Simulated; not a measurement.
# NaGdO₂: which moments are parallel?

NaGdO₂ (space group I4₁/amd, No. 141). Collinear spins, LDA+U. Red arrows stand for moments up, blue ones for moments down; the arrows' direction in space is only a way to draw them. Other atoms are drawn small. Thin lines mark a cell that repeats in the calculation.

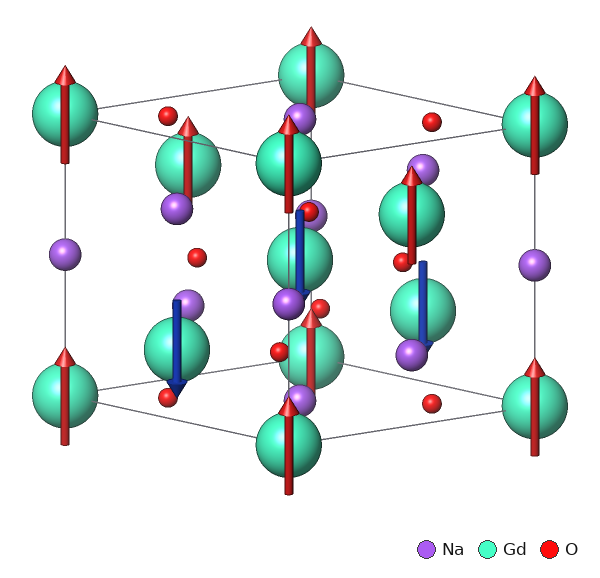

The Gd atoms carry 6.85 μB each, as the program attributes them to the atoms. Counted once each, as many moments point up as down, so the order is antiferromagnetic; the picture shows some atoms more than once. Seen from any one Gd atom, of the 4 Gd at 3.51 Å, 2 are parallel and 2 antiparallel; all four Gd at 4.66 Å are antiparallel; of the 8 Gd at 5.84 Å, 4 are parallel and 4 antiparallel. Whether this order is the lowest in energy takes runs of other orders to tell.

Measured cost: 33 s on 8 threads of Arm Neoverse V1, shared host (SCF, LDA+U, spin-polarised, NaGdO2, 16 atoms, k-mesh 8×8×4, cutoff 420 eV).
